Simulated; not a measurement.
# Nb3B4: a trial structure relaxed, part 2 of 3

Aim: relax Nb3B4 from this start, structure reported for this formula (Immm, No. 71), and see where it ends.

DFT PBE, scalar-relativistic, plane waves, PAW.

## (3) Coarse relaxation

The input, input.yaml:

```yaml
crystal:
  lattice:
    - [-1.5685, 1.6525, 7.41]
    - [1.5685, -1.6525, 7.41]
    - [1.5685, 1.6525, -7.41]
  atoms:
    - { symbol: Nb, position: [0.82, 0.82, 0.0] }
    - { symbol: Nb, position: [0.18, 0.18, 0.0] }
    - { symbol: Nb, position: [0.0, 0.5, 0.5] }
    - { symbol: B, position: [0.556, 0.056, 0.5] }
    - { symbol: B, position: [0.444, 0.944, 0.5] }
    - { symbol: B, position: [0.624, 0.624, 0.0] }
    - { symbol: B, position: [0.376, 0.376, 0.0] }
basis:
  ecutwfc: 420
kpoints:
  mp_grid: { grid: [8, 8, 8] }
hamiltonian:
  xc: pbe
scf:
  occupations: { method: gaussian, width: 0.1 }
  lower_state_search: "off"
output:
  forces: true
  stress: true
  eigenvalues: true
relax:
  adjacent_minimum: "off"
  f_tol: 0.04
  max_steps: 70
  cell: { stress_tol: 0.4 }
```

The run is started by

```
$ dft run input.yaml --threads 1 --pin off --max-ram 2560MiB --backend cpu --events-out ev --progress --plain --runs-dir out
```

The log of the run:

```text
Warning: RAYON_NUM_THREADS=1 ignored (pool sized by the plan → 1); use --threads N
basis.fft_grid_basis auto: the FFT boxes are laid along the combinations [[1, 0, 1], [0, 1, 1], [0, 0, 1]] of the cell's own vectors, 3.305, 3.137 and 7.752 Å long. The dense box has 24×24×54 points. Along the cell's own vectors, as sized, it would have 54×54×54, 5.06 times as many. Of the 8 symmetry operations that the crystal satisfies within crystal.symmetry.tolerance (time reversal apart; of a slab, those that keep its plane) the dense box along the cell's own vectors carries 8, and the one as laid loses 6 of those. basis.fft_grid_basis: typed keeps the cell's own vectors: state it where this run's energies or levels are differenced outside the engine with another run's, or held beside a run that keeps those vectors.
Engine: dft, aarch64-unknown-linux-gnu
Pseudopotentials: kind: paw
Pseudopotential: Nb, paw, valence charge 13, recommended cutoff 420 eV (normal), Nb.paw
Pseudopotential: B, paw, valence charge 3, recommended cutoff 420 eV (normal), B.paw
Functional definition: PBE
  parameter kappa = 0.804
  parameter beta = 0.06672455060314922
  exchange = pbe_x(kappa = kappa, mu = beta*pi^2/3)
  correlation = pbe_c(beta = beta)
Crystal: 7 atoms, lattice volume = 76.825 Å³
Basis set: ecut = 420 eV, 1497 PW (Γ), FFT grids on a1+a3, a2+a3, a3, exchange–correlation on 48×48×108 points (8 copies of the dense FFT grid, shifted against one another)
Bands: 33, of which v1, the nominal top of the filled ones, is band 26 counted from 1 (25 counted from 0)
Symmetry: 8 space group operations
Space group: Immm (ITA 71), of the structure as read, at distance tolerance 4.3e-5 Å
k-points: 95 of 512
Non-local potential: Nb, projectors of the file, l = 0: 3, l = 1: 2, l = 2: 2, l = 3: 1
Non-local potential: B, projectors of the file, l = 0: 2, l = 1: 2, l = 2: 1
PAW form: soft (Blöchl's): semilocal exchange-correlation on the pseudo side does not see the compensation charge
PAW one-centre angular grid: Nb, 590 points (default); XC on 64 Gauss nodes
PAW one-centre angular grid: B, 110 points (default); XC on 64 Gauss nodes
Initial density: superposition of atomic densities (neutral atoms: chi_scale 0, normalization atom), corrected by the library's trained network
Initial wavefunctions: pseudopotential atomic-orbital guess
Functional: x = pbe(κ = 0.804, μ = 0.2195149727645171), c = pbe(β = 0.06672455060314922)
SCF iter   1: F=—  HF=-14285.499051 eV  |F-HF|=—  |Δ(HF+E_count)|=         —  Δρ=3.87e-3  dr2=3.19e-2  ethr=1.77e-3  ⟨swp⟩=5.4  Hψ=13086  notcnv=0
preconditioner: auto → Kerker (q_TF=auto, 2.548 Å⁻¹)  [metal: Δε(μ)=0.024 eV  Ē_g=7.032 eV  σ=0.100 eV  W_gap=0.14  n_scr=22 (ndim 8)  ℏωp=22.0 eV  f_vac=0.000  D(μ)=2.81/eV (n_scr^D=22)]
SCF iter   2: F=—  HF=-14285.496190 eV  |F-HF|=—  |Δ(HF+E_count)|=   2.86e-3  Δρ=2.20e-3  dr2=1.25e-2  ethr=6.25e-5  ⟨swp⟩=1.0  Hψ=3895  notcnv=0
SCF iter   3: F=—  HF=-14285.494749 eV  |F-HF|=—  |Δ(HF+E_count)|=   1.44e-3  Δρ=3.15e-4  dr2=3.49e-4  ethr=2.46e-5  ⟨swp⟩=2.2  Hψ=3734  notcnv=0
SCF iter   4: F=—  HF=-14285.494692 eV  |F-HF|=—  |Δ(HF+E_count)|=   5.67e-5  Δρ=8.27e-5  dr2=3.38e-6  ethr=6.84e-7  ⟨swp⟩=2.0  Hψ=3840  notcnv=0
SCF iter   5: F=—  HF=-14285.494696 eV  |F-HF|=—  |Δ(HF+E_count)|=   3.93e-6  Δρ=1.55e-5  dr2=4.89e-7  ethr=6.63e-9  ⟨swp⟩=2.0  Hψ=4158  notcnv=0
SCF iter   6: F=-14285.494696 eV  HF=-14285.494696 eV  |F-HF|=1.89e-10  |Δ(HF+E_count)|=   5.25e-8  Δρ=2.88e-6  dr2=4.12e-9  ethr=1.96e-10  ⟨swp⟩=8.5  Hψ=12376  notcnv=0
SCF 1 converged in 6 iterations: F = -14285.494696 eV  dr2 = 4.12e-9
relax step   1: F+E_penalty+E_count = -14285.49469605 eV  Δ(F+E_penalty+E_count) = +0.000e0 eV  max|allowed force component| = 2.664e0 eV/Å  Δτ_max = 0.0000 Å  P = -7.146 GPa  Ω = 76.825 Å³  (6 SCF iters, dr2 threshold 1.00e-7 eV, accepted)
Crystal: 7 atoms, lattice volume = 72.415 Å³
Basis set: ecut = 420 eV, 1443 PW (Γ), FFT grids on a1+a3, a2+a3, a3, exchange–correlation on 48×48×108 points (8 copies of the dense FFT grid, shifted against one another)
Initial density: handed on by an earlier stage of this run
Initial wavefunctions: those handed on with the density
iter 1 solved again at ethr=1.36e-3 eV; its pass at ethr=3.10e-3 eV (dr2=6.96e-1 eV) is discarded
SCF iter   1: F=—  HF=-14286.063905 eV  |F-HF|=—  |Δ(HF+E_count)|=         —  Δρ=1.53e-2  dr2=7.02e-1  ethr=1.36e-3  ⟨swp⟩=1.0  Hψ=18590  notcnv=0
preconditioner: auto → Kerker (q_TF=auto, 2.573 Å⁻¹)  [metal: Δε(μ)=0.033 eV  Ē_g=7.385 eV  σ=0.100 eV  W_gap=0.18  n_scr=20 (ndim 8)  ℏωp=22.7 eV  f_vac=0.000  D(μ)=2.59/eV (n_scr^D=20)]
SCF iter   2: F=—  HF=-14286.017675 eV  |F-HF|=—  |Δ(HF+E_count)|=   4.62e-2  Δρ=8.98e-3  dr2=2.77e-1  ethr=1.36e-3  ⟨swp⟩=1.0  Hψ=3135  notcnv=0
SCF iter   3: F=—  HF=-14285.986471 eV  |F-HF|=—  |Δ(HF+E_count)|=   3.12e-2  Δρ=1.15e-3  dr2=2.82e-3  ethr=5.42e-4  ⟨swp⟩=2.0  Hψ=3719  notcnv=0
SCF iter   4: F=—  HF=-14285.985613 eV  |F-HF|=—  |Δ(HF+E_count)|=   8.58e-4  Δρ=2.69e-4  dr2=1.60e-4  ethr=5.52e-6  ⟨swp⟩=2.1  Hψ=4340  notcnv=0
SCF iter   5: F=—  HF=-14285.985590 eV  |F-HF|=—  |Δ(HF+E_count)|=   2.35e-5  Δρ=6.77e-5  dr2=4.16e-6  ethr=3.14e-7  ⟨swp⟩=2.0  Hψ=4072  notcnv=0
SCF iter   6: F=-14285.985589 eV  HF=-14285.985589 eV  |F-HF|=1.09e-8  |Δ(HF+E_count)|=   6.70e-7  Δρ=1.20e-5  dr2=8.07e-8  ethr=1.37e-9  ⟨swp⟩=6.5  Hψ=12932  notcnv=0
SCF 2 converged in 6 iterations: F = -14285.985589 eV  dr2 = 8.07e-8
relax step   2: F+E_penalty+E_count = -14285.98558901 eV  Δ(F+E_penalty+E_count) = -4.909e-1 eV  max|allowed force component| = 1.247e0 eV/Å  Δτ_max = 0.0962 Å  P = +4.751 GPa  Ω = 72.415 Å³  energy of the carried Pulay correction = +4.107e-3 eV  (6 SCF iters, dr2 threshold 7.00e-7 eV, accepted)
Crystal: 7 atoms, lattice volume = 73.328 Å³
Basis set: ecut = 420 eV, 1451 PW (Γ), FFT grids on a1+a3, a2+a3, a3, exchange–correlation on 48×48×108 points (8 copies of the dense FFT grid, shifted against one another)
iter 1 solved again at ethr=6.56e-5 eV; its pass at ethr=3.10e-3 eV (dr2=3.34e-2 eV) is discarded
SCF iter   1: F=—  HF=-14286.066197 eV  |F-HF|=—  |Δ(HF+E_count)|=         —  Δρ=5.69e-3  dr2=3.46e-2  ethr=6.56e-5  ⟨swp⟩=1.1  Hψ=16017  notcnv=0
preconditioner: auto → Kerker (q_TF=auto, 2.568 Å⁻¹)  [metal: Δε(μ)=0.024 eV  Ē_g=7.261 eV  σ=0.100 eV  W_gap=0.13  n_scr=20 (ndim 8)  ℏωp=22.5 eV  f_vac=0.000  D(μ)=2.85/eV (n_scr^D=20)]
SCF iter   2: F=—  HF=-14286.060576 eV  |F-HF|=—  |Δ(HF+E_count)|=   5.62e-3  Δρ=3.30e-3  dr2=1.22e-2  ethr=6.56e-5  ⟨swp⟩=1.0  Hψ=3135  notcnv=0
SCF iter   3: F=—  HF=-14286.057172 eV  |F-HF|=—  |Δ(HF+E_count)|=   3.40e-3  Δρ=4.06e-4  dr2=1.90e-4  ethr=2.40e-5  ⟨swp⟩=2.0  Hψ=4360  notcnv=0
SCF iter   4: F=—  HF=-14286.057119 eV  |F-HF|=—  |Δ(HF+E_count)|=   5.26e-5  Δρ=9.84e-5  dr2=7.73e-6  ethr=3.73e-7  ⟨swp⟩=2.0  Hψ=4397  notcnv=0
iter 5 did not close the SCF: its close was put off for the readings that it lacked (scf_convergence_deferred on its scf_iter line)
SCF iter   5: F=-14286.057118 eV  HF=-14286.057118 eV  |F-HF|=2.47e-7  |Δ(HF+E_count)|=   1.33e-6  Δρ=1.50e-5  dr2=3.42e-7  ethr=1.52e-8  ⟨swp⟩=2.1  Hψ=4227  notcnv=0
SCF iter   6: F=-14286.057118 eV  HF=-14286.057118 eV  |F-HF|=4.83e-9  |Δ(HF+E_count)|=   3.66e-8  Δρ=2.65e-6  dr2=7.66e-9  ethr=6.72e-10  ⟨swp⟩=2.9  Hψ=11153  notcnv=0
SCF 3 converged in 6 iterations: F = -14286.057118 eV  dr2 = 7.66e-9
relax step   3: F+E_penalty+E_count = -14286.05711772 eV  Δ(F+E_penalty+E_count) = -7.153e-2 eV  max|allowed force component| = 5.066e-1 eV/Å  Δτ_max = 0.0318 Å  P = +1.274 GPa  Ω = 73.328 Å³  energy of the carried Pulay correction = +3.237e-3 eV  (6 SCF iters, dr2 threshold 7.00e-7 eV, accepted)
Crystal: 7 atoms, lattice volume = 73.749 Å³
Basis set: ecut = 420 eV, 1471 PW (Γ), FFT grids on a1+a3, a2+a3, a3, exchange–correlation on 48×48×108 points (8 copies of the dense FFT grid, shifted against one another)
iter 1 solved again at ethr=5.73e-5 eV; its pass at ethr=3.10e-3 eV (dr2=2.92e-2 eV) is discarded
SCF iter   1: F=—  HF=-14286.086346 eV  |F-HF|=—  |Δ(HF+E_count)|=         —  Δρ=4.36e-3  dr2=2.93e-2  ethr=5.73e-5  ⟨swp⟩=1.0  Hψ=15853  notcnv=0
preconditioner: auto → Kerker (q_TF=auto, 2.566 Å⁻¹)  [metal: Δε(μ)=0.011 eV  Ē_g=7.237 eV  σ=0.100 eV  W_gap=0.06  n_scr=20 (ndim 8)  ℏωp=22.5 eV  f_vac=0.000  D(μ)=2.88/eV (n_scr^D=20)]
SCF iter   2: F=—  HF=-14286.082355 eV  |F-HF|=—  |Δ(HF+E_count)|=   3.99e-3  Δρ=2.47e-3  dr2=1.03e-2  ethr=5.73e-5  ⟨swp⟩=1.1  Hψ=3140  notcnv=0
SCF iter   3: F=—  HF=-14286.080111 eV  |F-HF|=—  |Δ(HF+E_count)|=   2.24e-3  Δρ=2.63e-4  dr2=2.02e-4  ethr=2.03e-5  ⟨swp⟩=2.1  Hψ=3942  notcnv=0
SCF iter   4: F=—  HF=-14286.080067 eV  |F-HF|=—  |Δ(HF+E_count)|=   4.37e-5  Δρ=8.31e-5  dr2=9.08e-6  ethr=3.96e-7  ⟨swp⟩=2.0  Hψ=3926  notcnv=0
iter 5 did not close the SCF: its close was put off for the readings that it lacked (scf_convergence_deferred on its scf_iter line)
SCF iter   5: F=-14286.080065 eV  HF=-14286.080066 eV  |F-HF|=1.79e-7  |Δ(HF+E_count)|=   1.76e-6  Δρ=1.40e-5  dr2=2.64e-7  ethr=1.78e-8  ⟨swp⟩=2.3  Hψ=4142  notcnv=0
SCF iter   6: F=-14286.080066 eV  HF=-14286.080066 eV  |F-HF|=3.77e-9  |Δ(HF+E_count)|=   6.08e-8  Δρ=2.78e-6  dr2=7.16e-9  ethr=5.18e-10  ⟨swp⟩=3.0  Hψ=11653  notcnv=0
SCF 4 converged in 6 iterations: F = -14286.080066 eV  dr2 = 7.16e-9
relax step   4: F+E_penalty+E_count = -14286.08006553 eV  Δ(F+E_penalty+E_count) = -2.295e-2 eV  max|allowed force component| = 7.964e-2 eV/Å  Δτ_max = 0.0220 Å  P = -0.604 GPa  Ω = 73.749 Å³  energy of the carried Pulay correction = +2.839e-3 eV  (6 SCF iters, dr2 threshold 7.00e-7 eV, accepted)
Crystal: 7 atoms, lattice volume = 73.597 Å³
Basis set: ecut = 420 eV, 1467 PW (Γ), FFT grids on a1+a3, a2+a3, a3, exchange–correlation on 48×48×108 points (8 copies of the dense FFT grid, shifted against one another)
iter 1 solved again at ethr=1.35e-6 eV; its pass at ethr=3.10e-3 eV (dr2=6.90e-4 eV) is discarded
SCF iter   1: F=—  HF=-14286.082064 eV  |F-HF|=—  |Δ(HF+E_count)|=         —  Δρ=8.08e-4  dr2=7.05e-4  ethr=1.35e-6  ⟨swp⟩=2.3  Hψ=15244  notcnv=0
preconditioner: auto → Kerker (q_TF=auto, 2.567 Å⁻¹)  [metal: Δε(μ)=0.041 eV  Ē_g=7.267 eV  σ=0.100 eV  W_gap=0.22  n_scr=20 (ndim 8)  ℏωp=22.5 eV  f_vac=0.000  D(μ)=2.84/eV (n_scr^D=20)]
SCF iter   2: F=—  HF=-14286.081932 eV  |F-HF|=—  |Δ(HF+E_count)|=   1.32e-4  Δρ=4.42e-4  dr2=2.02e-4  ethr=1.35e-6  ⟨swp⟩=1.4  Hψ=3273  notcnv=0
SCF iter   3: F=—  HF=-14286.081867 eV  |F-HF|=—  |Δ(HF+E_count)|=   6.58e-5  Δρ=7.43e-5  dr2=6.95e-6  ethr=3.95e-7  ⟨swp⟩=2.0  Hψ=4265  notcnv=0
iter 4 did not close the SCF: its close was put off for the readings that it lacked (scf_convergence_deferred on its scf_iter line)
SCF iter   4: F=-14286.081865 eV  HF=-14286.081865 eV  |F-HF|=3.25e-8  |Δ(HF+E_count)|=   2.12e-6  Δρ=1.43e-5  dr2=1.08e-7  ethr=1.36e-8  ⟨swp⟩=2.0  Hψ=4275  notcnv=0
iter 5 did not close the SCF: its close was put off for the readings that it lacked (scf_convergence_deferred on its scf_iter line)
SCF iter   5: F=-14286.081865 eV  HF=-14286.081865 eV  |F-HF|=2.05e-9  |Δ(HF+E_count)|=   5.79e-9  Δρ=2.49e-6  dr2=4.61e-9  ethr=2.12e-10  ⟨swp⟩=2.1  Hψ=4432  notcnv=0
SCF iter   6: F=-14286.081865 eV  HF=-14286.081865 eV  |F-HF|=1.22e-10  |Δ(HF+E_count)|=  9.91e-10  Δρ=4.18e-7  dr2=1.91e-10  ethr=9.04e-12  ⟨swp⟩=1.9  Hψ=9161  notcnv=0
SCF 5 converged in 6 iterations: F = -14286.081865 eV  dr2 = 1.91e-10
relax step   5: F+E_penalty+E_count = -14286.08186457 eV  Δ(F+E_penalty+E_count) = -1.799e-3 eV  max|allowed force component| = 1.337e-2 eV/Å  Δτ_max = 0.0047 Å  P = -0.010 GPa  Ω = 73.597 Å³  energy of the carried Pulay correction = +2.982e-3 eV  (6 SCF iters, dr2 threshold 7.00e-7 eV, accepted)
Basis set: ecut = 420 eV, 1467 PW (Γ), FFT grids on a1+a3, a2+a3, a3, exchange–correlation on 48×48×100 points (8 copies of the dense FFT grid, shifted against one another)
Initial wavefunctions: pseudopotential atomic-orbital guess (no wavefunctions were taken with the density)
iter 1 solved again at ethr=1.38e-8 eV; its pass at ethr=3.10e-3 eV (dr2=7.01e-6 eV) is discarded
SCF iter   1: F=—  HF=-14286.079772 eV  |F-HF|=—  |Δ(HF+E_count)|=         —  Δρ=1.21e-4  dr2=1.18e-6  ethr=1.38e-8  ⟨swp⟩=3.4  Hψ=21667  notcnv=0
preconditioner: auto → Kerker (q_TF=auto, 2.567 Å⁻¹)  [metal: Δε(μ)=0.041 eV  Ē_g=7.262 eV  σ=0.100 eV  W_gap=0.23  n_scr=20 (ndim 8)  ℏωp=22.5 eV  f_vac=0.000  D(μ)=2.85/eV (n_scr^D=20)]
SCF iter   2: F=—  HF=-14286.079773 eV  |F-HF|=—  |Δ(HF+E_count)|=   6.71e-7  Δρ=6.45e-5  dr2=3.22e-7  ethr=2.31e-9  ⟨swp⟩=1.3  Hψ=3552  notcnv=0
iter 3 did not close the SCF: its close was put off for the readings that it lacked (scf_convergence_deferred on its scf_iter line)
SCF iter   3: F=-14286.079774 eV  HF=-14286.079774 eV  |F-HF|=1.63e-9  |Δ(HF+E_count)|=   1.26e-6  Δρ=3.10e-6  dr2=1.82e-9  ethr=6.31e-10  ⟨swp⟩=2.6  Hψ=5689  notcnv=0
iter 4 did not close the SCF: its close was put off for the readings that it lacked (scf_convergence_deferred on its scf_iter line)
SCF iter   4: F=-14286.079774 eV  HF=-14286.079774 eV  |F-HF|=2.36e-11  |Δ(HF+E_count)|=   1.96e-9  Δρ=4.07e-7  dr2=7.84e-11  ethr=3.57e-12  ⟨swp⟩=2.2  Hψ=4735  notcnv=0
iter 5 did not close the SCF: its close was put off for the readings that it lacked (scf_convergence_deferred on its scf_iter line)
SCF iter   5: F=-14286.079774 eV  HF=-14286.079774 eV  |F-HF|=3.64e-12  |Δ(HF+E_count)|=  1.82e-12  Δρ=4.19e-8  dr2=1.36e-12  ethr=1.00e-12  ⟨swp⟩=1.0  Hψ=3135  notcnv=0
SCF iter   6: F=-14286.079774 eV  HF=-14286.079774 eV  |F-HF|=1.82e-12  |Δ(HF+E_count)|=  1.82e-12  Δρ=9.42e-9  dr2=1.62e-13  ethr=1.00e-12  ⟨swp⟩=1.6  Hψ=7380  notcnv=0
SCF 6 converged in 6 iterations: F = -14286.079774 eV  dr2 = 1.62e-13
relax step   6: F+E_penalty+E_count = -14286.07977379 eV  Δ(F+E_penalty+E_count) = +2.091e-3 eV  max|allowed force component| = 1.296e-2 eV/Å  Δτ_max = 0.0000 Å  P = -0.043 GPa  Ω = 73.597 Å³  stress off target by 9.78e-2 GPa  SCF on the basis re-selected at this cell (its energy is not comparable with the rows above)  (6 SCF iters)
basis re-selected at this cell: Δ(F+E_penalty+E_count) = +2.091e-3 eV, ΔP = -0.033 GPa vs the last step (what re-selecting the basis moved, of the pressure what is left beyond the Pulay correction that the steps carried, after the strain that the cell walked since its last selection, with what the two solves' SCF thresholds leave and, on support functions, any second-order correction that the steps lacked; it is no measure of the basis error at this ecutwfc). The dense FFT grid was sized anew with the basis: this SCF ran on 24×24×50 points, the steps before it on 24×24×54, so part of this shift can come from that change (see relax.cell in the input reference). This SCF's stress stands 9.78e-2 GPa from its target on what of the cell is left free (relax.cell.stress_tol is 4.00e-1 GPa) and its largest allowed force component is 1.30e-2 eV/Å (relax.f_tol is 4.00e-2 eV/Å): within both
SCF converged after 6 iterations
Free energy (F): -14286.079774 eV
Harris-Foulkes:  -14286.079774 eV  (|F-HF|=1.82e-12)
Internal energy: -14286.065534 eV  (E = F + TS)
E sigma→0 (E₀):  -14286.072654 eV
Entropy (-TS):   -0.014240 eV (-2.034 meV/atom)
Fermi energy:    18.009064 eV
--- Per-component energies (eV) ---
  E_band       = -110.181927
  E_kinetic    = 1384.991427
  E_local      = -2116.220671  (includes V_loc(G=0)·N_el)
  E_nonlocal   = 398.963996
  E_hartree    = 676.205630
  E_xc         = -660.597514
  E_vxc        = -798.885918  (∫ρ·V_xc dr)
  E_paw        = -9533.243287  (= ΣΔE_a)
  E_vpaw       = -331.442039  (= ΣTr[D̂ρ^β])
  E_aug_tail   = 0.000013  (compensation charges beyond the density's cutoff)
  E_ewald      = -4436.165127
  E_smearing   = -0.014240  (= −TS)
  E_closure    = 0.000000  (closes the sum)
  Σ components = -14286.079774   (vs F -14286.079774, Δ=0.00e0)
--- Forces (eV/Å), atoms counted from 1 ---
  atom   1  Nb     0.00000000     0.00000000     0.01050586
  atom   2  Nb     0.00000000     0.00000000    -0.01050586
  atom   3  Nb     0.00000000     0.00000000     0.00000000
  atom   4  B      0.00000000     0.00000000     0.00320453
  atom   5  B      0.00000000     0.00000000    -0.00320453
  atom   6  B      0.00000000     0.00000000    -0.01296033
  atom   7  B      0.00000000     0.00000000     0.01296033
  max |Σ_I F_I| component: 1.73e-18 eV/Å
--- Stress (GPa, compression-positive) ---
        0.015416       0.000000       0.000000
        0.000000      -0.045153       0.000000
        0.000000       0.000000      -0.097769
  P = ⅓ Tr σ = -0.0425 GPa (-0.425 kbar)
--- Band table (eV; the first three rows and the last of 95) ---
  k-point 0: bands = ["-37.5005", "-37.0195", "-36.8618", "-13.7206", "-13.6147", "-13.4292", "-13.3739", "-13.1756", "-12.9915", "-12.8144", "-12.7986", "-12.6711", "5.0045", "7.5307", "9.2980", "12.6138", "13.8908", "13.9195", "14.4000", "14.4196", "14.4494", "14.7552", "15.1890", "15.7914", "18.2836", "18.5989", "18.8317", "19.3221", "20.0392", "20.5945", "20.7073", "20.7459", "20.9812"]
  k-point 1: bands = ["-37.4915", "-37.0001", "-36.8652", "-13.7153", "-13.6548", "-13.5334", "-13.3209", "-13.2155", "-13.0356", "-12.8604", "-12.7743", "-12.7372", "5.4464", "7.6669", "9.7941", "12.6731", "12.7855", "13.4663", "13.7018", "14.1539", "15.0133", "15.2268", "15.4156", "16.0429", "17.1357", "18.3953", "18.5991", "18.9400", "19.7779", "19.8173", "20.6882", "20.8372", "21.1673"]
  k-point 2: bands = ["-37.4698", "-36.9530", "-36.8735", "-13.7457", "-13.6886", "-13.6883", "-13.3191", "-13.3084", "-13.0934", "-12.9674", "-12.8549", "-12.7777", "6.4737", "8.0554", "10.2878", "11.8674", "11.9500", "12.8540", "13.7610", "14.1345", "14.5693", "14.7680", "15.5052", "15.6688", "15.6901", "19.1125", "19.2165", "19.6860", "19.8393", "20.0423", "20.7593", "20.9248", "21.7217"]
  k-point 94: bands = ["-37.4998", "-37.0227", "-36.8593", "-13.8016", "-13.6173", "-13.4341", "-13.1764", "-13.1691", "-12.9778", "-12.9168", "-12.8182", "-12.6799", "5.2275", "6.9189", "9.7502", "13.0632", "13.8876", "14.0423", "14.1252", "14.2993", "14.4430", "14.5782", "14.6717", "16.5003", "18.6384", "18.8995", "18.9005", "18.9978", "19.0501", "20.3169", "20.4309", "20.5053", "20.7357"]
--- Relaxed structure (5 steps of the walk, 5 accepted, 1 SCFs on fresh bases) ---
  F+E_penalty+E_count = -14286.07977379 eV   max|allowed force component| = 1.296e-2 eV/Å   (the final SCF, on the basis selected at the relaxed cell)
  cell:  # Å, volume = 73.5972 Å³
    - [-1.574755036836656, 1.6552600428107191, 7.058655445843032]
    - [1.574755036836656, -1.6552600428107191, 7.058655445843032]
    - [1.574755036836656, 1.6552600428107191, -7.058655445843032]
  atoms:
    - { symbol: Nb, position: [0.8150084889690392, 0.8150084889690392, -1.0507258589864624e-17] }
    - { symbol: Nb, position: [0.18499151103096076, 0.18499151103096076, -8.604508910839847e-19] }
    - { symbol: Nb, position: [8.271524073355976e-35, 0.5, 0.5] }
    - { symbol: B, position: [0.5641931611934776, 0.06419316119347745, 0.5000000000000001] }
    - { symbol: B, position: [0.43580683880652255, 0.9358068388065226, 0.5] }
    - { symbol: B, position: [0.632397860660362, 0.632397860660362, -5.098533246320724e-18] }
    - { symbol: B, position: [0.36760213933963815, 0.36760213933963815, -6.269176234627886e-18] }
```

Run time: 87 s. Hardware: 1 thread of Arm Neoverse V1, shared host; peak memory 0.46 GiB.

Relaxation path:

| step | energy from step 1 (eV/cell) | largest force component (eV/Å) | pressure (GPa) | volume (Å³) |
| --- | --- | --- | --- | --- |
| 1 | 0.0000 | 2.6635 | -7.15 | 76.83 |
| 2 | -0.4909 | 1.2468 | 4.75 | 72.41 |
| 3 | -0.5624 | 0.5066 | 1.27 | 73.33 |
| 4 | -0.5854 | 0.0796 | -0.60 | 73.75 |
| 5 | -0.5872 | 0.0134 | -0.01 | 73.60 |
| 6 | -0.5851 | 0.0130 | -0.04 | 73.60 |

Step 1 is the start. Step 6 repeats the geometry before it on a plane-wave basis chosen anew for that cell, so its energy need not be comparable with the rows above.

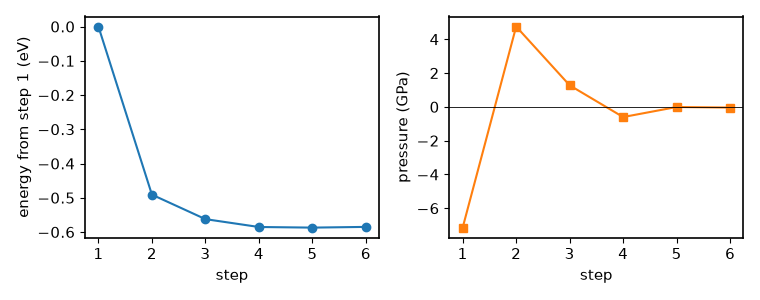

Energy and pressure along the relaxation.

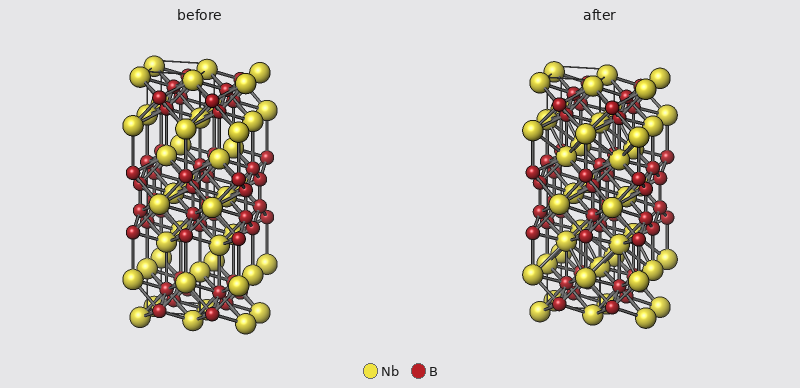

Before and after, at one scale.

Lengths and angles in the start's conventional setting:

|  | before | after | change |
| --- | --- | --- | --- |
| a (Å) | 3.137 | 3.150 | +0.4 % |
| b (Å) | 3.305 | 3.311 | +0.2 % |
| c (Å) | 14.820 | 14.117 | -4.7 % |
| volume (Å³/atom) | 10.98 | 10.51 | -4.2 % |
| shortest distance (Å) | 1.660 | 1.812 | +9.2 % |
| space group (0.01 Å) | Immm | Immm | same |

Forces and stress were held to the start's 8 operations: a distortion of lower symmetry was not tested.

[end of part 2 of 3]
